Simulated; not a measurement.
# Formation energy of Sb_O in BaO

Sb on an O site (Sb_O) in BaO (Fm3̄m), in a supercell of 54 atoms, by r²SCAN. Formation energies are given with chemical potentials of the pure elements. For O that is the O-rich limit. Other conditions shift all charge states alike, by an amount that depends on the compounds of Sb too. The solid line is the lowest formation energy, dotted lines continue each charge state, and the slope is the charge.

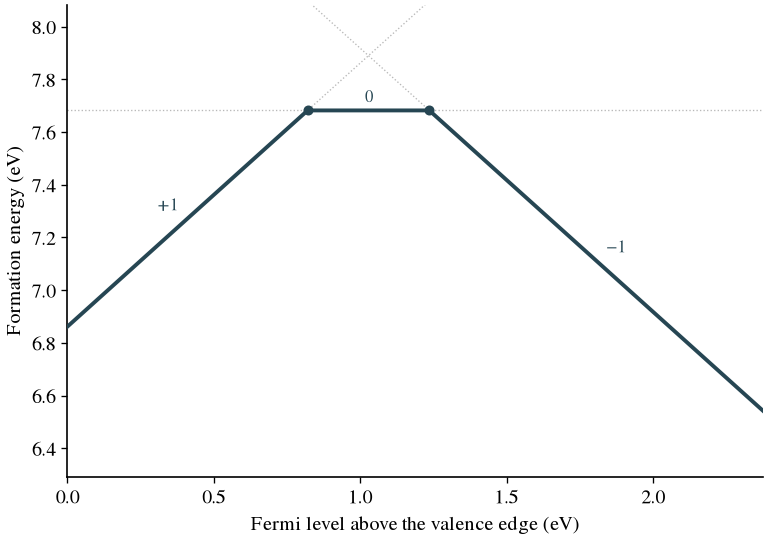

As the Fermi level rises through the gap, the lowest state goes +1 → 0 → −1. The transition levels are ε(+1/0) = 0.82 eV and ε(0/−1) = 1.24 eV, counted from the valence edge.

| charge state | formation energy at the valence edge (eV) | at the conduction edge (eV) |
| --- | --- | --- |
| +1 | 6.86 | 9.24 |
| 0 | 7.68 | 7.68 |
| −1 | 8.92 | 6.54 |

Charge states from +1 to −1 were run. The corrections for finite cell size reach 0.35 eV. The gap is 2.38 eV in r²SCAN, as a rule still less than the measured one. The chemical potential of Sb is that of the pure element; where a compound with the host's elements holds it more firmly, the true limit is lower, which raises all these energies alike and leaves the levels alone.

Values given without a source come from calculations.

Measured cost of this study's runs, whether or not they are used above, all on 4 threads of Arm Neoverse V1, shared host:

| run | level | formula | atoms | charge | k-mesh | cutoff | runs | wall time |
| --- | --- | --- | --- | --- | --- | --- | --- | --- |
| SCF | r2SCAN | BaO | 2 | 0 | 9×9×9 | 500 eV | 1 | 2.3 s |
| SCF | r2SCAN | BaO | 54 | 0 | 1×1×1 | 500 eV | 1 | 17 s |
| relaxation of atoms | r2SCAN | Ba27SbO26 | 54 | -1 | 1×1×1 | 500 eV | 1 | 4.2 min |
| relaxation of atoms | r2SCAN, spin-polarised | Ba27SbO26 | 54 | 0 | 1×1×1 | 500 eV | 1 | 35 min |
| relaxation of atoms | r2SCAN | Ba27SbO26 | 54 | +1 | 1×1×1 | 500 eV | 1 | 4.3 min |
| relaxation of atoms | r2SCAN, spin-polarised | Ba27SbO26 | 54 | +1 | 1×1×1 | 500 eV | 1 | 14 min |
| SCF and bands | r2SCAN | BaO | 2 | 0 | 3×3×3 | 500 eV | 1 | 1.7 s |
| SCF, from a saved state | r2SCAN | Ba27SbO26 | 54 | -1 | 2×2×2 | 500 eV | 1 | 3.1 min |
| SCF, from a saved state | r2SCAN, spin-polarised | Ba27SbO26 | 54 | 0 | 2×2×2 | 500 eV | 3 | 11 to 14 min each |
| SCF and fields at the nuclei, from a saved state | r2SCAN, spin-polarised | Ba27SbO26 | 54 | 0 | 2×2×2 | 500 eV | 1 | 7.6 min |
| SCF, from a saved state | r2SCAN | Ba27SbO26 | 54 | +1 | 2×2×2 | 500 eV | 1 | 4 min |
| SCF and fields at the nuclei, from a saved state | r2SCAN, spin-polarised | Ba27SbO26 | 54 | +1 | 2×2×2 | 500 eV | 1 | 9.9 min |
| SCF and bands | r2SCAN | BaO | 2 | 0 | 6×6×6 | 500 eV | 1 | 2.1 s |
| place-levels (post-processing) | r2SCAN | Ba27SbO26 | 54 | 0 | – | – | 1 | 0.5 s |

Each time is that of one step. Some steps read the files of earlier runs, which need not all be listed here.
